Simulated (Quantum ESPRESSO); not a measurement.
# Angle-resolved view of the (001) face of In (6-atom slab), part 4 of 5

How far below the vacuum do the levels of the (001) face of In (6-atom slab) lie, and where along the normal do they sit? Spin–orbit coupling is left out of the bands unless a step names it.

Quantum ESPRESSO 7.5; DFT, PBEsol, plane waves, ultrasoft GBRV pseudopotentials, scalar-relativistic.

So far. Step 2 (The crystal that the slab is cut from): The run ends at a pressure of -2.14 GPa.

**6. Projected DOS and spectra**

projwfc.x splits the states by atom and shell, which the spectra need, since each shell has its own cross section.

projwfc.in

```
&projwfc
  prefix = 'pes'
  outdir = './tmp'
  filpdos = 'pes'
  ngauss = 0
  degauss = 0.01102
  DeltaE = 0.05
  Emin = -26.58
  Emax = 15.42
/
```

Started as:

```bash
$ OMP_NUM_THREADS=1 mpirun -n 4 projwfc.x -in projwfc.in > projwfc.out
```

What it wrote:

```text
[banner, memory and clock lines left out]
Program PROJWFC v.7.5 starts

          URL

     ./tmp/pes.save/

     IMPORTANT: XC functional enforced from input :
     Exchange-correlation= PBESOL
                           (   1   4  10   8   0   0   0)
     Any further DFT definition will be discarded
     Please, verify this is what you really want

     negative rho (up, down):  1.119E-04 0.000E+00

     Gaussian broadening (read from input): ngauss,degauss=   0    0.011020

     Calling projwave ....
     one sub-group per band group will be used

     linear algebra parallelized on   4 procs

  Problem Sizes
  natomwfc =           54
  nx       =           27
  nbnd     =           49
  nkstot   =           28
  npwx     =         2236
  nkb      =          108

     Atomic states used for projection
     (read from pseudopotential files):

     state #   1: atom   1 (In ), wfc  1 (l=2 m= 1)
     state #   2: atom   1 (In ), wfc  1 (l=2 m= 2)
     state #   3: atom   1 (In ), wfc  1 (l=2 m= 3)
     state #   4: atom   1 (In ), wfc  1 (l=2 m= 4)
     state #   5: atom   1 (In ), wfc  1 (l=2 m= 5)
     state #   6: atom   1 (In ), wfc  2 (l=0 m= 1)
     state #   7: atom   1 (In ), wfc  3 (l=1 m= 1)
     state #   8: atom   1 (In ), wfc  3 (l=1 m= 2)
     state #   9: atom   1 (In ), wfc  3 (l=1 m= 3)
     state #  10: atom   2 (In ), wfc  1 (l=2 m= 1)
     state #  11: atom   2 (In ), wfc  1 (l=2 m= 2)
     state #  12: atom   2 (In ), wfc  1 (l=2 m= 3)
     state #  13: atom   2 (In ), wfc  1 (l=2 m= 4)
     state #  14: atom   2 (In ), wfc  1 (l=2 m= 5)
     state #  15: atom   2 (In ), wfc  2 (l=0 m= 1)
     state #  16: atom   2 (In ), wfc  3 (l=1 m= 1)
[...]
state #  47: atom   6 (In ), wfc  1 (l=2 m= 2)
     state #  48: atom   6 (In ), wfc  1 (l=2 m= 3)
     state #  49: atom   6 (In ), wfc  1 (l=2 m= 4)
     state #  50: atom   6 (In ), wfc  1 (l=2 m= 5)
     state #  51: atom   6 (In ), wfc  2 (l=0 m= 1)
     state #  52: atom   6 (In ), wfc  3 (l=1 m= 1)
     state #  53: atom   6 (In ), wfc  3 (l=1 m= 2)
     state #  54: atom   6 (In ), wfc  3 (l=1 m= 3)

 k =   0.0000000000  0.0000000000  0.0000000000
==== e(   1) =   -11.43852 eV ====
     psi = 0.263*[#  22]+0.263*[#  31]+0.199*[#  13]+0.199*[#  40]+0.037*[#   4]
          +0.037*[#  49]
    |psi|^2 = 0.998
==== e(   2) =   -11.40841 eV ====
     psi = 0.311*[#  13]+0.311*[#  40]+0.099*[#  22]+0.099*[#  31]+0.089*[#   4]
          +0.089*[#  49]
    |psi|^2 = 0.998
==== e(   3) =   -11.33697 eV ====
     psi = 0.202*[#  22]+0.202*[#  31]+0.188*[#   4]+0.188*[#  49]+0.109*[#  13]
          +0.109*[#  40]
    |psi|^2 = 0.999
==== e(   4) =   -11.32414 eV ====
     psi = 0.239*[#  19]+0.239*[#  28]+0.200*[#  10]+0.200*[#  37]+0.056*[#   1]
          +0.056*[#  46]+0.002*[#  24]+0.002*[#  33]+0.002*[#  15]+0.002*[#  42]

    |psi|^2 = 0.998
==== e(   5) =   -11.29177 eV ====
     psi = 0.266*[#  22]+0.266*[#  31]+0.232*[#   4]+0.232*[#  49]+0.001*[#  13]
          +0.001*[#  40]
    |psi|^2 = 0.999
==== e(   6) =   -11.28250 eV ====
     psi = 0.286*[#  10]+0.286*[#  37]+0.129*[#   1]+0.129*[#  46]+0.081*[#  19]
          +0.081*[#  28]+0.002*[#  15]+0.002*[#  42]
    |psi|^2 = 0.999
==== e(   7) =   -11.23285 eV ====
     psi = 0.275*[#   4]+0.275*[#  49]+0.190*[#  13]+0.190*[#  40]+0.034*[#  22]
          +0.034*[#  31]
    |psi|^2 = 0.999
==== e(   8) =   -11.22037 eV ====
     psi = 0.187*[#  13]+0.187*[#  40]+0.178*[#   4]+0.178*[#  49]+0.134*[#  22]
          +0.134*[#  31]
    |psi|^2 = 0.999
==== e(   9) =   -11.18305 eV ====
     psi = 0.234*[#   1]+0.234*[#  46]+0.205*[#  19]+0.205*[#  28]+0.057*[#  10]
          +0.057*[#  37]+0.001*[#   6]+0.001*[#  51]
    |psi|^2 = 0.999
==== e(  10) =   -11.15975 eV ====
     psi = 0.123*[#  20]+0.123*[#  21]+0.123*[#  29]+0.123*[#  30]+0.101*[#  11]
          +0.101*[#  12]+0.101*[#  38]+0.101*[#  39]+0.025*[#   2]+0.025*[#   3]
          +0.025*[#  47]+0.025*[#  48]
    |psi|^2 = 0.999
==== e(  11) =   -11.15975 eV ====
     psi = 0.123*[#  20]+0.123*[#  21]+0.123*[#  29]+0.123*[#  30]+0.101*[#  11]
          +0.101*[#  12]+0.101*[#  38]+0.101*[#  39]+0.025*[#   2]+0.025*[#   3]
          +0.025*[#  47]+0.025*[#  48]
    |psi|^2 = 0.999
==== e(  12) =   -11.12277 eV ====
     psi = 0.253*[#   1]+0.253*[#  46]+0.239*[#  19]+0.239*[#  28]+0.006*[#  10]
          +0.006*[#  37]
    |psi|^2 = 0.999
==== e(  13) =   -11.11438 eV ====
     psi = 0.149*[#  11]+0.149*[#  12]+0.149*[#  38]+0.149*[#  39]+0.061*[#   2]
          +0.061*[#   3]+0.061*[#  47]+0.061*[#  48]+0.039*[#  20]+0.039*[#  21]
          +0.039*[#  29]+0.039*[#  30]
    |psi|^2 = 1.000
==== e(  14) =   -11.11438 eV ====
     psi = 0.149*[#  11]+0.149*[#  12]+0.149*[#  38]+0.149*[#  39]+0.061*[#   2]
          +0.061*[#   3]+0.061*[#  47]+0.061*[#  48]+0.039*[#  20]+0.039*[#  21]
          +0.039*[#  29]+0.039*[#  30]
    |psi|^2 = 1.000
==== e(  15) =   -11.04544 eV ====
     psi = 0.240*[#  10]+0.240*[#  37]+0.208*[#   1]+0.208*[#  46]+0.052*[#  19]
          +0.052*[#  28]
    |psi|^2 = 1.000
==== e(  16) =   -11.02605 eV ====
     psi = 0.206*[#  10]+0.206*[#  37]+0.178*[#  19]+0.178*[#  28]+0.116*[#   1]
          +0.116*[#  46]
    |psi|^2 = 1.000
[...]
+0.102*[#  21]+0.102*[#  29]+0.102*[#  30]+0.033*[#  11]+0.033*[#  12]
          +0.033*[#  38]+0.033*[#  39]
[...]
+0.102*[#  21]+0.102*[#  29]+0.102*[#  30]+0.033*[#  11]+0.033*[#  12]
          +0.033*[#  38]+0.033*[#  39]
[...]
+0.029*[#  50]
[...]
+0.065*[#  50]
[...]
+0.111*[#  21]+0.111*[#  29]+0.111*[#  30]+0.004*[#  11]+0.004*[#  12]
          +0.004*[#  38]+0.004*[#  39]
[...]
+0.111*[#  21]+0.111*[#  29]+0.111*[#  30]+0.004*[#  11]+0.004*[#  12]
          +0.004*[#  38]+0.004*[#  39]
[...]
+0.141*[#  50]
[...]
+0.019*[#  41]
[...]
+0.110*[#   3]+0.110*[#  47]+0.110*[#  48]+0.025*[#  20]+0.025*[#  21]
          +0.025*[#  29]+0.025*[#  30]
[...]
+0.110*[#   3]+0.110*[#  47]+0.110*[#  48]+0.025*[#  20]+0.025*[#  21]
          +0.025*[#  29]+0.025*[#  30]
[...]
+0.022*[#  32]
[...]
+0.082*[#  32]
[...]
+0.096*[#  12]+0.096*[#  38]+0.096*[#  39]+0.054*[#   2]+0.054*[#   3]
          +0.054*[#  47]+0.054*[#  48]
[...]
+0.096*[#  12]+0.096*[#  38]+0.096*[#  39]+0.054*[#   2]+0.054*[#   3]
          +0.054*[#  47]+0.054*[#  48]
[...]
+0.057*[#  51]+0.016*[#   7]+0.016*[#  52]+0.007*[#  16]+0.007*[#  43]

[...]
+0.058*[#  34]+0.056*[#  24]+0.056*[#  33]+0.023*[#   7]+0.023*[#  52]
          +0.002*[#  16]+0.002*[#  43]
[...]
+0.096*[#  43]+0.048*[#  25]+0.048*[#  34]+0.046*[#  15]+0.046*[#  42]
          +0.006*[#   7]+0.006*[#  52]
[...]
+0.001*[#  52]
[...]
+0.007*[#  16]+0.007*[#  43]
[...]
+0.005*[#  15]+0.005*[#  42]
[...]
+0.012*[#  34]+0.005*[#  24]+0.005*[#  33]
[...]
k =   0.0000000000  0.0833333333  0.0000000000
[...]
+0.086*[#  49]+0.002*[#  10]+0.002*[#  37]
[...]
+0.001*[#  11]+0.001*[#  12]+0.001*[#  38]+0.001*[#  39]
[...]
+0.003*[#  38]+0.003*[#  39]+0.001*[#  13]+0.001*[#  40]
[...]
+0.002*[#  15]+0.002*[#  22]+0.002*[#  31]+0.002*[#  42]
[...]
+0.003*[#  11]+0.003*[#  12]+0.003*[#  38]+0.003*[#  39]
[...]
+0.132*[#  31]+0.001*[#  10]+0.001*[#  37]
[...]
+0.004*[#  21]+0.004*[#  29]+0.004*[#  30]
[...]
+0.024*[#  30]+0.002*[#  22]+0.002*[#  31]
[...]
+0.001*[#  11]+0.001*[#  12]+0.001*[#  38]+0.001*[#  39]
[...]
+0.003*[#  12]+0.003*[#  38]+0.003*[#  39]
[...]
+0.005*[#  14]+0.005*[#  41]+0.001*[#   5]+0.001*[#  50]
[...]
+0.005*[#  12]+0.005*[#  38]+0.005*[#  39]
[...]
+0.002*[#  40]+0.001*[#   1]+0.001*[#  46]
[...]
+0.003*[#  21]+0.003*[#  29]+0.003*[#  30]
[...]
+0.001*[#  12]+0.001*[#  38]+0.001*[#  39]
[...]
+0.011*[#  11]+0.011*[#  12]+0.011*[#  38]+0.011*[#  39]
[...]
+0.001*[#  20]+0.001*[#  21]+0.001*[#  29]+0.001*[#  30]
[...]
+0.020*[#  30]+0.012*[#  14]+0.012*[#  41]
[...]
+0.001*[#  26]+0.001*[#  27]+0.001*[#  35]+0.001*[#  36]
[...]
+0.001*[#  19]+0.001*[#  28]+0.001*[#  46]+0.001*[#  52]
[...]
+0.001*[#  27]+0.001*[#  34]+0.001*[#  35]+0.001*[#  36]
[...]
+0.004*[#  26]+0.004*[#  27]+0.004*[#  35]+0.004*[#  36]
[...]
+0.015*[#  44]+0.015*[#  45]+0.014*[#  25]+0.014*[#  34]
[...]
+0.003*[#  15]+0.003*[#  42]+0.002*[#   6]+0.002*[#  51]
[...]
k =   0.0000000000  0.1666666667  0.0000000000
[...]
+0.001*[#  48]+0.001*[#  24]+0.001*[#  33]
[...]
+0.002*[#   2]+0.002*[#   3]+0.002*[#  47]+0.002*[#  48]
[...]
+0.056*[#   4]+0.056*[#  49]+0.012*[#  13]+0.012*[#  40]
[...]
+0.002*[#  12]+0.002*[#  38]+0.002*[#  39]
[...]
+0.005*[#  12]+0.005*[#  38]+0.005*[#  39]
[...]
k =   0.0000000000  0.2500000000  0.0000000000
[...]
k =   0.0000000000  0.3333333333  0.0000000000
[...]
k =   0.0000000000  0.4166666667  0.0000000000
[...]
+0.001*[#  51]
[...]
+0.001*[#  51]
[...]
+0.002*[#  49]
[...]
+0.001*[#  22]+0.001*[#  31]
[...]
+0.005*[#  50]
[...]
+0.014*[#  31]+0.005*[#   2]+0.005*[#   3]+0.005*[# 
[... cut ...]
]+0.134*[#   9]+0.134*[#  53]+0.134*[#  54]+0.096*[#  26]
[...]
+0.023*[#  35]+0.023*[#  36]
[...]
+0.002*[#  53]+0.002*[#  54]
[...]
k =   0.3333333333  0.4166666667  0.0000000000
[...]
+0.002*[#  19]+0.002*[#  28]
[...]
+0.002*[#   4]+0.002*[#  49]
[...]
+0.003*[#  29]+0.003*[#  30]+0.001*[#  24]+0.001*[#  33]
[...]
+0.001*[#  52]
[...]
+0.002*[#  15]+0.002*[#  42]
[...]
+0.001*[#  42]
[...]
+0.002*[#  16]+0.002*[#  43]
[...]
+0.003*[#  11]+0.003*[#  12]+0.003*[#  38]+0.003*[#  39]
[...]
+0.001*[#  27]+0.001*[#  35]+0.001*[#  36]+0.001*[#  49]
[...]
+0.005*[#  30]+0.001*[#   4]+0.001*[#  49]
[...]
+0.019*[#  14]+0.019*[#  41]+0.012*[#  22]+0.012*[#  31]
[...]
+0.005*[#  30]+0.004*[#  22]+0.004*[#  31]
[...]
+0.002*[#  21]+0.002*[#  29]+0.002*[#  30]
[...]
+0.007*[#  41]+0.001*[#  19]+0.001*[#  28]
[...]
+0.001*[#  50]
[...]
+0.003*[#  47]+0.003*[#  48]+0.003*[#  49]
[...]
+0.006*[#  30]+0.006*[#  37]+0.002*[#  14]+0.002*[#  41]
[...]
+0.002*[#  14]+0.002*[#  41]
    |psi|^2 = 1.000
==== e(  31) =    -1.82100 eV ====
     psi = 0.119*[#  24]+0.119*[#  33]+0.089*[#  15]+0.089*[#  42]+0.065*[#  26]
[...]
+0.001*[#  16]+0.001*[#  43]+0.001*[#  23]+0.001*[#  32]
    |psi|^2 = 0.994
==== e(  32) =    -1.39801 eV ====
     psi = 0.139*[#  15]+0.139*[#  42]+0.068*[#  17]+0.068*[#  18]+0.068*[#  44]
[...]
+0.007*[#   7]+0.007*[#  52]+0.001*[#  14]+0.001*[#  41]
    |psi|^2 = 0.994
==== e(  33) =    -0.46296 eV ====
     psi = 0.127*[#   6]+0.127*[#  51]+0.104*[#  24]+0.104*[#  33]+0.047*[#   8]
[...]
+0.001*[#  12]+0.001*[#  38]+0.001*[#  39]
    |psi|^2 = 0.994
==== e(  34) =     0.44908 eV ====
     psi = 0.169*[#   6]+0.169*[#  51]+0.149*[#  24]+0.149*[#  33]+0.038*[#   8]
[...]
+0.002*[#  44]+0.002*[#  45]+0.001*[#  11]+0.001*[#  12]+0.001*[#  38]
          +0.001*[#  39]
    |psi|^2 = 0.992
==== e(  35) =     0.72314 eV ====
     psi = 0.104*[#  15]+0.104*[#  42]+0.099*[#  24]+0.099*[#  33]+0.059*[#  26]
          +0.059*[#  27]+0.059*[#  35]+0.059*[#  36]+0.048*[#   6]+0.048*[#  51]
          +0.046*[#  17]+0.046*[#  18]+0.046*[#  44]+0.046*[#  45]+0.013*[#   8]
          +0.013*[#   9]+0.013*[#  53]+0.013*[#  54]
    |psi|^2 = 0.986
==== e(  36) =     0.96194 eV ====
     psi = 0.176*[#  15]+0.176*[#  42]+0.126*[#   6]+0.126*[#  51]+0.042*[#  17]
          +0.042*[#  18]+0.042*[#  44]+0.042*[#  45]+0.036*[#  24]+0.036*[#  33]
          +0.023*[#   8]+0.023*[#   9]+0.023*[#  53]+0.023*[#  54]+0.009*[#  26]
          +0.009*[#  27]+0.009*[#  35]+0.009*[#  36]
    |psi|^2 = 0.985
==== e(  37) =     2.37919 eV ====
     psi = 0.095*[#  17]+0.095*[#  18]+0.095*[#  44]+0.095*[#  45]+0.068*[#  25]
          +0.068*[#  34]+0.052*[#   6]+0.052*[#  51]+0.041*[#   8]+0.041*[#   9]
          +0.041*[#  53]+0.041*[#  54]+0.027*[#  26]+0.027*[#  27]+0.027*[#  35]
          +0.027*[#  36]+0.021*[#  15]+0.021*[#  42]+0.020*[#   7]+0.020*[#  52]
          +0.003*[#  16]+0.003*[#  43]+0.002*[#  24]+0.002*[#  33]
    |psi|^2 = 0.992
==== e(  38) =     2.51900 eV ====
     psi = 0.093*[#  26]+0.093*[#  27]+0.093*[#  35]+0.093*[#  36]+0.069*[#   8]
          +0.069*[#   9]+0.069*[#  5
```

It took 1.4 s on 4 MPI ranks of AMD EPYC 9R45, shared host; 4.9 s of CPU time.

This step gave:

| Item | Value |
| --- | --- |
| zero of energy | Fermi level |
| share of occupied states in no projected shell | 0.0022 of the occupied states in the window |
| DOS at the Fermi level | 2.489 states/eV/cell |

The DOS has structure finer than the step of the table below, so its rows give means over 2 eV, whole bins alone (the curve runs from -15.3 to 2.41 eV). Peaks (eV: height): total -14.4: 108; In 5p -1.0: 2.74, 0.8: 2.87, 1.7: 3.52, 2.3: 3.35; In 5s -5.3: 1.47, -4.4: 1.72, -3.7: 1.71, -3.0: 1.96; In 4d -14.4: 107.

DOS against E, zero at the Fermi level; means over each step; values in states/eV/cell:

```tsv
E (eV)	total	In 5p	In 5s	In 4d
-14	30.0	0.0873	0.0344	29.8
-12	0	0	0	0
-10	0.207	0.0373	0.169	2.0e-4
-8	1.09	0.395	0.681	0.00551
-6	1.75	0.749	0.976	0.0162
-4	2.17	0.791	1.33	0.0218
-2	2.38	1.51	0.825	0.0164
0	3.04	2.25	0.687	0.0207
```

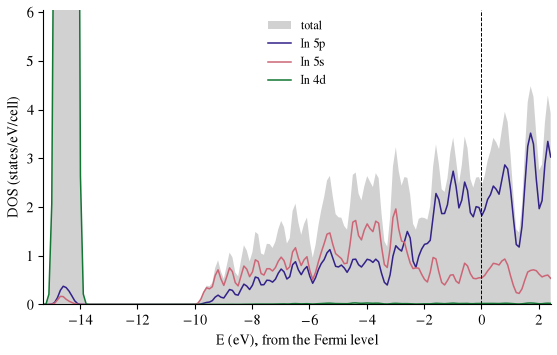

DOS, plotted against E. The peaks of deep states run off the scale.

Simulated valence spectra by photon energy, shown to 13 eV, since a deeper line would dwarf them at some energies; the 100 % can be that line's tail at the edge; this run's widths, added to any smearing of the DOS itself: Gaussian 0.2 eV, Lorentzian 0.05 eV. Intensity against binding energy, zero at the Fermi level; values in % of the maximum within 13 eV:

```tsv
binding energy (eV)	21.2 eV	60 eV	1486.7 eV	8047.8 eV
0	39.8	9.38	34.5	26.9
2	49.0	13.7	53.4	45.6
4	36.6	25.5	92.2	90.8
6	25.3	14.7	50.2	47.3
8	17.0	12.8	43.0	41.7
10	0.260	10.9	7.65	2.31
12	-	35.8	21.4	3.02
```

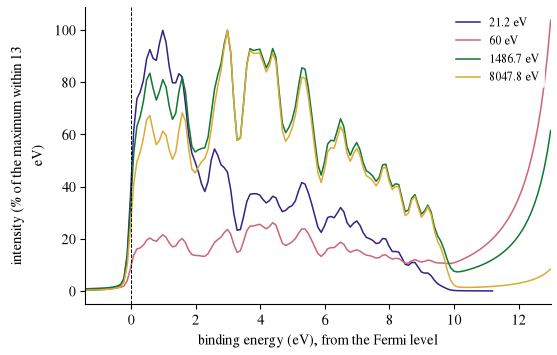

Intensity against binding energy.

Maxima picked by a test of local sharpness, so broad peaks and shoulders can be missing; peaks within 0.45 eV of a curve's cut are left out. Valence peaks, by row, the first 40 of 55 rows:

```tsv
photon energy (eV)	binding energy (eV)	height (% of the maximum within 13 eV)	main shell	its share (%)
21.2	8.761	11.24	In 5p	95.03
21.2	7.811	20.5	In 5p	96.56
21.2	6.961	26.98	In 5p	97.09
21.2	6.511	32.21	In 5p	97.15
21.2	6.161	28.83	In 5p	97.25
21.2	5.311	41.95	In 5p	97.13
21.2	4.411	36.6	In 5p	96.18
21.2	3.911	37.31	In 5p	96.29
21.2	3.761	37.34	In 5p	96.27
21.2	2.611	54.55	In 5p	98.23
21.2	1.511	84.01	In 5p	99.24
21.2	1.011	100	In 5p	99.5
21.2	0.5615	92.75	In 5p	99.31
60	14.46	43630	In 4d	100
60	9.211	11.93	In 4d	68.67
60	8.761	12.06	In 4d	63.63
60	7.861	14.03	In 4d	56.45
60	6.961	15.84	In 4d	55.1
60	6.511	18.85	In 4d	54.16
60	5.311	24.1	In 4d	52.8
60	4.411	26.42	In 4d	52.2
60	3.961	25.66	In 4d	51.47
60	3.711	25.04	In 4d	48.44
60	3.011	23.64	In 5s	44.45
60	1.561	20.25	In 4d	48.09
60	1.011	21.62	In 4d	52.29
60	0.5615	20.42	In 4d	48.86
1487	14.46	25632	In 4d	99.96
1487	8.211	41.58	In 5s	71.25
1487	7.861	49.48	In 5s	69.87
1487	6.961	57	In 5s	66.97
1487	6.511	66.41	In 5s	66.64
1487	6.161	58.08	In 5s	65.69
1487	5.311	86.48	In 5s	66.8
1487	4.411	93.57	In 5s	71.51
1487	3.961	93.08	In 5s	71.52
1487	3.711	93.12	In 5s	72.39
1487	2.961	100	In 5s	70.97
1487	1.611	82.08	In 5p	49.12
1487	1.011	81.37	In 5p	61.54
```

The broadened DOS, unweighted empty DOS by E, zero at the Fermi level; read off at these points:

```tsv
E (eV)	broadened DOS, unweighted empty DOS (states/eV/cell)
-0.94	2.4e-5
-0.74	9.8e-4
-0.64	0.00463
-0.44	0.0593
-0.24	0.369
-0.14	0.718
-0.04	1.20
0.06	1.75
0.26	2.71
0.36	3.02
0.56	3.35
0.66	3.42
0.86	3.27
1.06	2.72
1.16	2.47
1.36	2.51
1.56	3.22
1.66	3.53
1.86	3.63
```

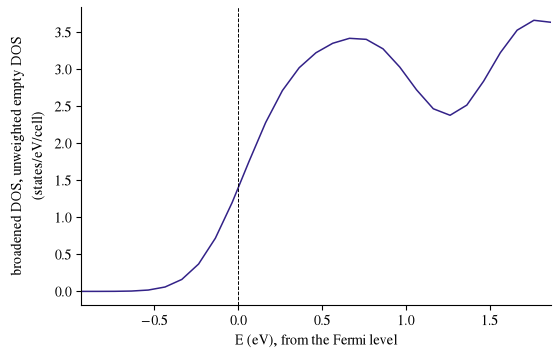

Broadened DOS, unweighted empty DOS against E.

Recipe: projected DOS times atomic cross section and asymmetry factor (unpolarised light, 54.7° from the beam), occupied states only, Fermi edge at 300 K, a Lorentzian width of 0.05 eV growing by 0 eV per eV of binding energy, and a resolution of 0.2 eV. Each atom is damped by exp[−depth/(λ cos θ)], θ = 30° from the normal, λ from the universal curve. Curves are cut 10 eV under the photon energy, above any shell that the free atom's threshold puts out of reach, or at the lower edge of the window: 11.2 eV at 21.2 eV, 15.3 eV at 60 eV, 15.3 eV at 1486.7 eV and 15.3 eV at 8047.8 eV. Matrix elements of the solid and inelastic losses aren't modelled, nor non-dipole terms, which matter above 3 keV.

How the area divides among the shells (%):

```tsv
shell	21.2 eV	60 eV	1486.7 eV	8047.8 eV
In 4d	0.0	99.7	96.6	79.4
In 5s	2.0	0.2	2.3	16.2
In 5p	98.0	0.1	1.2	4.5
```

At the Fermi level the DOS is 2.49 states/eV a cell, and on the broadened curves In 5p holds 75 % of the total there.

(Part 4 of 5 ends here.)

[Logs are printed without paths, hosts, clocks, repeated set-up lines and the standing remarks that a program may print on its own settings, such as how far it seeks lower states.]

[Hosts, paths, dates, database ids (printed as entryN), source tags and the programs' standing remarks are cut or masked in the printed files.]

[Maps of the electrostatic potential energy from the unnamed code leave out the sawtooth potential of an applied field or a dipole correction, so their vacuum need not be flat; work functions include it.]
